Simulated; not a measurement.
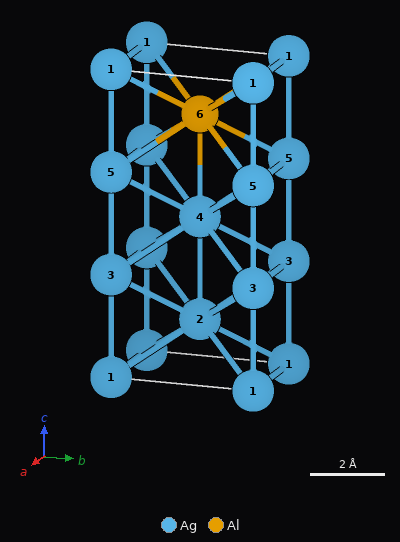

**Figure 1.** The input geometry (ball-and-stick view of the cell of the calculation, seen slightly off an axis; atoms are numbered from 1 in the order of the input).

Run report: AlAg₅, geometry relaxation (part 1 of 3)

System: AlAg₅ (Pmmm, 6 atoms in the cell).
Method: DFT PBE, scalar-relativistic, plane waves, PAW, no spin polarisation.

The structure derives from an entry of the Crystallography Open Database. It belongs to a series of runs on one base structure; here: superlattice of 5 and 1 planes along [1 1 0]. Figures and captions count atoms from 1; the log counts them from 0 in places.

**Input file**
```yaml
crystal:
  lattice:
    - [2.9200763218, 0.0, 0.0]
    - [0.0, 4.1296115374, 0.0]
    - [0.0, 0.0, 8.7602289653]
  atoms:
    - { symbol: Ag, position: [0.0, 0.0, 0.0] }
    - { symbol: Ag, position: [0.5, 0.5, 0.1666666667] }
    - { symbol: Ag, position: [1.0, 0.0, 0.3333333333] }
    - { symbol: Ag, position: [0.5, 0.5, 0.5] }
    - { symbol: Ag, position: [1.0, 0.0, 0.6666666667] }
    - { symbol: Al, position: [0.5, 0.5, 0.8333333333] }
basis:
  ecutwfc: 420
kpoints:
  mp_grid: { grid: [12, 10, 4] }
hamiltonian:
  xc: pbe
scf:
  occupations: { method: gaussian, width: 0.1 }
output:
  forces: true
  stress: true
  eigenvalues: true
  populations: true
  write_density: true
  write_potential: true
  elf: true
  volumetric_format: npy
relax:
  adjacent_minimum: "off"
  f_tol: 0.01
  max_steps: 45
  cell: { stress_tol: 0.05 }
```

Hardware: 2 threads of Intel Xeon @ 2.50GHz (Skylake/Cascade Lake), 32 GiB of memory available, shared host.

Run as:
```bash
dft run input.yaml --threads 2 --pin off --max-ram 5120MiB --backend cpu --events-out ev --progress --plain --runs-dir out
```

**What the program printed**
```
Engine: dft, x86_64-unknown-linux-gnu
Pseudopotentials: kind: paw
Pseudopotential: Ag, paw, valence charge 19, recommended cutoff 420 eV (normal), Ag.paw
Pseudopotential: Al, paw, valence charge 3, recommended cutoff 420 eV (normal), Al.paw
Functional definition: PBE
  parameter kappa = 0.804
  parameter beta = 0.06672455060314922
  exchange = pbe_x(kappa = kappa, mu = beta*pi^2/3)
  correlation = pbe_c(beta = beta)
Crystal: 6 atoms, lattice volume = 105.638 Å³
Basis set: ecut = 420 eV, 2061 PW (Γ), exchange–correlation on 40×60×120 points (8 copies of the dense FFT grid, shifted against one another)
Bands: 59, of which v1, the nominal top of the filled ones, is band 49 counted from 1 (48 counted from 0)
Symmetry: 8 space group operations
Space group: Pmmm (ITA 47), of the structure as read, at distance tolerance 4.7e-5 Å
k-points: 126 of 480
Non-local potential: Ag, projectors of the file, l = 0: 3, l = 1: 2, l = 2: 2, l = 3: 1
Non-local potential: Al, projectors of the file, l = 0: 2, l = 1: 2, l = 2: 1
PAW form: soft (Blöchl's): semilocal exchange-correlation on the pseudo side does not see the compensation charge
PAW one-centre angular grid: Ag, 590 points (default); XC on 64 Gauss nodes
PAW one-centre angular grid: Al, 110 points (default); XC on 64 Gauss nodes
Initial density: superposition of atomic densities (neutral atoms: chi_scale 0, normalization atom), corrected by the library's trained network
Initial wavefunctions: pseudopotential atomic-orbital guess
Functional: x = pbe(κ = 0.804, μ = 0.2195149727645171), c = pbe(β = 0.06672455060314922)
SCF iter   1: F=—  HF=-38490.407030 eV  |F-HF|=—  |Δ(HF+E_count)|=         —  Δρ=1.68e-3  dr2=1.38e-2  ethr=1.77e-3  ⟨swp⟩=5.5  Hψ=23922  notcnv=0  defer=117
preconditioner: auto → Kerker (q_TF=auto, 2.694 Å⁻¹)  [metal: Δε(μ)=0.024 eV  Ē_g=9.576 eV  σ=0.100 eV  W_gap=0.14  n_scr=34 (ndim 8)  ℏωp=27.5 eV  f_vac=0.000  D(μ)=2.05/eV (n_scr^D=10)]
SCF iter   2: F=—  HF=-38490.408518 eV  |F-HF|=—  |Δ(HF+E_count)|=   1.49e-3  Δρ=9.40e-4  dr2=5.89e-3  ethr=1.41e-5  ⟨swp⟩=2.1  Hψ=10179  notcnv=0  defer=150
SCF iter   3: F=—  HF=-38490.408021 eV  |F-HF|=—  |Δ(HF+E_count)|=   4.97e-4  Δρ=3.85e-4  dr2=1.18e-3  ethr=6.01e-6  ⟨swp⟩=1.3  Hψ=7030  notcnv=0  defer=150
SCF iter   4: F=—  HF=-38490.407856 eV  |F-HF|=—  |Δ(HF+E_count)|=   1.65e-4  Δρ=1.50e-4  dr2=7.14e-5  ethr=1.20e-6  ⟨swp⟩=1.5  Hψ=7083  notcnv=0  defer=150
SCF iter   5: F=—  HF=-38490.407873 eV  |F-HF|=—  |Δ(HF+E_count)|=   1.64e-5  Δρ=5.14e-5  dr2=2.51e-6  ethr=7.28e-8  ⟨swp⟩=2.2  Hψ=9838  notcnv=0  defer=150
SCF iter   6: F=—  HF=-38490.407873 eV  |F-HF|=—  |Δ(HF+E_count)|=   2.88e-8  Δρ=2.08e-5  dr2=7.76e-7  ethr=2.56e-9  ⟨swp⟩=2.0  Hψ=11708  notcnv=0  defer=150
SCF iter   7: F=—  HF=-38490.407872 eV  |F-HF|=—  |Δ(HF+E_count)|=   1.12e-7  Δρ=9.42e-6  dr2=1.17e-7  ethr=7.91e-10  ⟨swp⟩=2.0  Hψ=10989  notcnv=0  defer=150
SCF iter   8: F=-38490.407872 eV  HF=-38490.407872 eV  |F-HF|=4.91e-9  |Δ(HF+E_count)|=   2.28e-8  Δρ=2.79e-6  dr2=1.04e-8  ethr=1.02e-10  ⟨swp⟩=11.7  Hψ=43268  notcnv=0
SCF 1 converged in 8 iterations: F = -38490.407872 eV  dr2 = 1.04e-8
  greatest PAW one-centre occupation: 1.000 electrons in one spin orbital (limit 2), on the Ag atom at site 4 (counted from 0), in its partial waves of l = 0
relax step   1: F+E_penalty+E_count = -38490.40787236 eV  Δ(F+E_penalty+E_count) = +0.000e0 eV  max|allowed force component| = 3.284e-1 eV/Å  Δτ_max = 0.0000 Å  P = -0.697 GPa  Ω = 105.638 Å³  (8 SCF iters, dr2 threshold 1.00e-7 eV, accepted)
Crystal: 6 atoms, lattice volume = 103.962 Å³
Basis set: ecut = 420 eV, 2033 PW (Γ), exchange–correlation on 40×60×120 points (8 copies of the dense FFT grid, shifted against one another)
Initial density: handed on by an earlier stage of this run
Initial wavefunctions: those handed on with the density
iter 1 solved again at ethr=3.77e-5 eV; its pass at ethr=3.10e-3 eV (dr2=3.69e-2 eV) is discarded
SCF iter   1: F=—  HF=-38490.413228 eV  |F-HF|=—  |Δ(HF+E_count)|=         —  Δρ=5.98e-3  dr2=3.68e-2  ethr=3.77e-5  ⟨swp⟩=1.9  Hψ=31186  notcnv=0
preconditioner: auto → Kerker (q_TF=auto, 2.702 Å⁻¹)  [metal: Δε(μ)=0.024 eV  Ē_g=9.639 eV  σ=0.100 eV  W_gap=0.14  n_scr=34 (ndim 8)  ℏωp=27.7 eV  f_vac=0.000  D(μ)=1.83/eV (n_scr^D=10)]
SCF iter   2: F=—  HF=-38490.405099 eV  |F-HF|=—  |Δ(HF+E_count)|=   8.13e-3  Δρ=2.94e-3  dr2=7.57e-3  ethr=3.75e-5  ⟨swp⟩=2.3  Hψ=10803  notcnv=0
SCF iter   3: F=—  HF=-38490.403494 eV  |F-HF|=—  |Δ(HF+E_count)|=   1.60e-3  Δρ=1.07e-3  dr2=1.40e-3  ethr=7.73e-6  ⟨swp⟩=2.2  Hψ=10759  notcnv=0
SCF iter   4: F=—  HF=-38490.403357 eV  |F-HF|=—  |Δ(HF+E_count)|=   1.37e-4  Δρ=2.69e-4  dr2=3.50e-4  ethr=1.43e-6  ⟨swp⟩=2.2  Hψ=10756  notcnv=0
SCF iter   5: F=—  HF=-38490.403348 eV  |F-HF|=—  |Δ(HF+E_count)|=   9.82e-6  Δρ=1.19e-4  dr2=3.64e-5  ethr=3.57e-7  ⟨swp⟩=1.0  Hψ=7440  notcnv=0
SCF iter   6: F=—  HF=-38490.403343 eV  |F-HF|=—  |Δ(HF+E_count)|=   4.92e-6  Δρ=7.31e-5  dr2=1.12e-5  ethr=3.72e-8  ⟨swp⟩=2.0  Hψ=11380  notcnv=0
SCF iter   7: F=-38490.403340 eV  HF=-38490.403341 eV  |F-HF|=3.56e-7  |Δ(HF+E_count)|=   1.90e-6  Δρ=1.60e-5  dr2=5.62e-7  ethr=6.12e-10  ⟨swp⟩=6.7  Hψ=47835  notcnv=0
SCF 2 converged in 7 iterations: F = -38490.403340 eV  dr2 = 5.62e-7
[... from here on the iterations of each SCF are left out, up to the last one ...]
relax step   2: F+E_penalty+E_count = -38490.40334033 eV  Δ(F+E_penalty+E_count) = +4.532e-3 eV  max|allowed force component| = 5.438e-1 eV/Å  Δτ_max = 0.1035 Å  P = +0.774 GPa  Ω = 103.962 Å³  energy of the carried Pulay correction = +6.878e-4 eV  (7 SCF iters, dr2 threshold 6.00e-7 eV, rejected (line search))
Crystal: 6 atoms, lattice volume = 104.838 Å³
Basis set: ecut = 420 eV, 2037 PW (Γ), exchange–correlation on 40×60×120 points (8 copies of the dense FFT grid, shifted against one another)
preconditioner: auto → Kerker (q_TF=auto, 2.698 Å⁻¹)  [metal: Δε(μ)=0.024 eV  Ē_g=9.642 eV  σ=0.100 eV  W_gap=0.13  n_scr=34 (ndim 8)  ℏωp=27.6 eV  f_vac=0.000  D(μ)=2.01/eV (n_scr^D=10)]
SCF 3 converged in 12 iterations: F = -38490.433863 eV  dr2 = 5.56e-12
relax step   3: F+E_penalty+E_count = -38490.43386347 eV  Δ(F+E_penalty+E_count) = -2.599e-2 eV  max|allowed force component| = 6.884e-2 eV/Å  Δτ_max = 0.0414 Å  P = -0.177 GPa  Ω = 104.838 Å³  energy of the carried Pulay correction = +3.268e-4 eV  (12 SCF iters, accepted)
Crystal: 6 atoms, lattice volume = 104.676 Å³
preconditioner: auto → Kerker (q_TF=auto, 2.698 Å⁻¹)  [metal: Δε(μ)=0.006 eV  Ē_g=9.622 eV  σ=0.100 eV  W_gap=0.03  n_scr=34 (ndim 8)  ℏωp=27.6 eV  f_vac=0.000  D(μ)=2.05/eV (n_scr^D=10)]
SCF 4 converged in 5 iterations: F = -38490.435025 eV  dr2 = 1.10e-7
relax step   4: F+E_penalty+E_count = -38490.43502461 eV  Δ(F+E_penalty+E_count) = -1.161e-3 eV  max|allowed force component| = 4.424e-3 eV/Å  Δτ_max = 0.0091 Å  P = -0.049 GPa  Ω = 104.676 Å³  energy of the carried Pulay correction = +3.934e-4 eV  (5 SCF iters, dr2 threshold 2.96e-7 eV, accepted)
Crystal: 6 atoms, lattice volume = 104.551 Å³
preconditioner: auto → Kerker (q_TF=auto, 2.699 Å⁻¹)  [metal: Δε(μ)=0.009 eV  Ē_g=9.632 eV  σ=0.100 eV  W_gap=0.05  n_scr=34 (ndim 8)  ℏωp=27.7 eV  f_vac=0.000  D(μ)=2.05/eV (n_scr^D=10)]
SCF 5 converged in 5 iterations: F = -38490.435195 eV  dr2 = 5.01e-9
relax step   5: F+E_penalty+E_count = -38490.43519525 eV  Δ(F+E_penalty+E_count) = -1.706e-4 eV  max|allowed force component| = 3.894e-3 eV/Å  Δτ_max = 0.0004 Å  P = +0.059 GPa  Ω = 104.551 Å³  energy of the carried Pulay correction = +4.448e-4 eV  (5 SCF iters, dr2 threshold 2.74e-8 eV, accepted)
Crystal: 6 atoms, lattice volume = 104.377 Å³
preconditioner: auto → Kerker (q_TF=auto, 2.700 Å⁻¹)  [metal: Δε(μ)=0.003 eV  Ē_g=9.643 eV  σ=0.100 eV  W_gap=0.02  n_scr=34 (ndim 8)  ℏωp=27.7 eV  f_vac=0.000  D(μ)=1.98/eV (n_scr^D=10)]
SCF 6 converged in 6 iterations: F = -38490.435704 eV  dr2 = 3.14e-8
relax step   6: F+E_penalty+E_count = -38490.43570407 eV  Δ(F+E_penalty+E_count) = -5.088e-4 eV  max|allowed force component| = 1.409e-2 eV/Å  Δτ_max = 0.0014 Å  P = +0.204 GPa  Ω = 104.377 Å³  energy of the carried Pulay correction = +5.164e-4 eV  (6 SCF iters, dr2 threshold 6.01e-8 eV, accepted)
Crystal: 6 atoms, lattice volume = 104.303 Å³
preconditioner: auto → Kerker (q_TF=auto, 2.700 Å⁻¹)  [metal: Δε(μ)=0.023 eV  Ē_g=9.642 eV  σ=0.100 eV  W_gap=0.13  n_scr=34 (ndim 8)  ℏωp=27.7 eV  f_vac=0.000  D(μ)=1.88/eV (n_scr^D=10)]
SCF 7 converged in 5 iterations: F = -38490.436307 eV  dr2 = 1.49e-7
relax step   7: F+E_penalty+E_count = -38490.43630669 eV  Δ(F+E_penalty+E_count) = -6.026e-4 eV  max|allowed force component| = 1.642e-2 eV/Å  Δτ_max = 0.0019 Å  P = +0.263 GPa  Ω = 104.303 Å³  energy of the carried Pulay correction = +5.470e-4 eV  (5 SCF iters, dr2 threshold 2.41e-7 eV, accepted)
Crystal: 6 atoms, lattice volume = 103.889 Å³
Basis set: ecut = 420 eV, 2023 PW (Γ), exchange–correlation on 40×60×120 points (8 copies of the dense FFT grid, shifted against one another)
preconditioner: auto → Kerker (q_TF=auto, 2.702 Å⁻¹)  [metal: Δε(μ)=0.041 eV  Ē_g=9.670 eV  σ=0.100 eV  W_gap=0.23  n_scr=34 (ndim 8)  ℏωp=27.7 eV  f_vac=0.000  D(μ)=1.06/eV (n_scr^D=2)]
the search or the solves at the SCF's close seem to have found levels that the self-consistency loop had missed (the run counts 1). By its estimate they hold under 1e-12 electrons; where the run keeps them, the occupations were computed again with them
SCF 8 converged in 7 iterations: F = -38490.424964 eV  dr2 = 3.90e-8
relax step   8: F+E_penalty+E_count = -38490.42496403 eV  Δ(F+E_penalty+E_count) = +1.134e-2 eV  max|allowed force component| = 5.979e-2 eV/Å  Δτ_max = 0.0239 Å  P = +0.669 GPa  Ω = 103.889 Å³  energy of the carried Pulay correction = +7.183e-4 eV  (7 SCF iters, dr2 threshold 3.20e-7 eV, rejected (line search))
Crystal: 6 atoms, lattice volume = 105.555 Å³
Basis set: ecut = 420 eV, 2021 PW (Γ), exchange–correlation on 40×60×120 points (8 copies of the dense FFT grid, shifted against one another)
preconditioner: auto → Kerker (q_TF=auto, 2.695 Å⁻¹)  [metal: Δε(μ)=0.032 eV  Ē_g=9.578 eV  σ=0.100 eV  W_gap=0.18  n_scr=34 (ndim 8)  ℏωp=27.5 eV  f_vac=0.000  D(μ)=1.77/eV (n_scr^D=10)]
the search or the solves at the SCF's close seem to have found levels that the self-consistency loop had missed (the run counts 3). By its estimate they hold under 1e-12 electrons; where the run keeps them, the occupations were computed again with them
SCF 9 converged in 11 iterations: F = -38490.434484 eV  dr2 = 2.27e-11
relax step   9: F+E_penalty+E_count = -38490.43448398 eV  Δ(F+E_penalty+E_count) = +1.823e-3 eV  max|allowed force component| = 5.185e-2 eV/Å  Δτ_max = 0.0114 Å  P = -0.828 GPa  Ω = 105.555 Å³  energy of the carried Pulay correction = +3.363e-5 eV  (11 SCF iters, rejected (line search))
Crystal: 6 atoms, lattice volume = 104.641 Å³
preconditioner: auto → Kerker (q_TF=auto, 2.699 Å⁻¹)  [metal: Δε(μ)=0.012 eV  Ē_g=9.605 eV  σ=0.100 eV  W_gap=0.07  n_scr=34 (ndim 8)  ℏωp=27.6 eV  f_vac=0.000  D(μ)=1.82/eV (n_scr^D=10)]
SCF 10 converged in 10 iterations: F = -38490.437268 eV  dr2 = 5.44e-12
relax step  10: F+E_penalty+E_count = -38490.43726808 eV  Δ(F+E_penalty+E_count) = -9.614e-4 eV  max|allowed force component| = 3.335e-3 eV/Å  Δτ_max = 0.0044 Å  P = -0.044 GPa  Ω = 104.641 Å³  energy of the carried Pulay correction = +4.078e-4 eV  (10 SCF iters, accepted)
Crystal: 6 atoms, lattice volume = 104.607 Å³
Basis set: ecut = 420 eV, 2013 PW (Γ), exchange–correlation on 40×60×120 points (8 copies of the dense FFT grid, shifted against one another)
preconditioner: auto → Kerker (q_TF=auto, 2.699 Å⁻¹)  [metal: Δε(μ)=0.016 eV  Ē_g=9.619 eV  σ=0.100 eV  W_gap=0.09  n_scr=34 (ndim 8)  ℏωp=27.6 eV  f_vac=0.000  D(μ)=1.61/eV (n_scr^D=6)]
SCF 11 converged in 7 iterations: F = -38490.438594 eV  dr2 = 6.48e-9
relax step  11: F+E_penalty+E_count = -38490.43859413 eV  Δ(F+E_penalty+E_count) = -1.326e-3 eV  max|allowed force component| = 6.713e-3 eV/Å  Δτ_max = 0.0045 Å  P = -0.014 GPa  Ω = 104.607 Å³  energy of the carried Pulay correction = +4.217e-4 eV  (7 SCF iters, dr2 threshold 7.33e-8 eV, accepted)
Crystal: 6 atoms, lattice volume = 104.554 Å³
Basis set: ecut = 420 eV, 2031 PW (Γ), exchange–correlation on 40×60×120 points (8 copies of the dense FFT grid, shifted against one another)
preconditioner: auto → Kerker (q_TF=auto, 2.699 Å⁻¹)  [metal: Δε(μ)=0.017 eV  Ē_g=9.626 eV  σ=0.100 eV  W_gap=0.10  n_scr=34 (ndim 8)  ℏωp=27.7 eV  f_vac=0.000  D(μ)=1.12/eV (n_scr^D=4)]
the search or the solves at the SCF's close seem to have found levels that the self-consistency loop had missed (the run counts 1). By its estimate they hold under 1e-12 electrons; where the run keeps them, the occupations were computed again with them
SCF 12 converged in 8 iterations: F = -38490.426853 eV  dr2 = 6.47e-9
relax step  12: F+E_penalty+E_count = -38490.42685284 eV  Δ(F+E_penalty+E_count) = +1.174e-2 eV  max|allowed force component| = 4.190e-2 eV/Å  Δτ_max = 0.0178 Å  P = +0.040 GPa  Ω = 104.554 Å³  energy of the carried Pulay correction = +4.438e-4 eV  (8 SCF iters, dr2 threshold 3.13e-8 eV, rejected (line search))
```
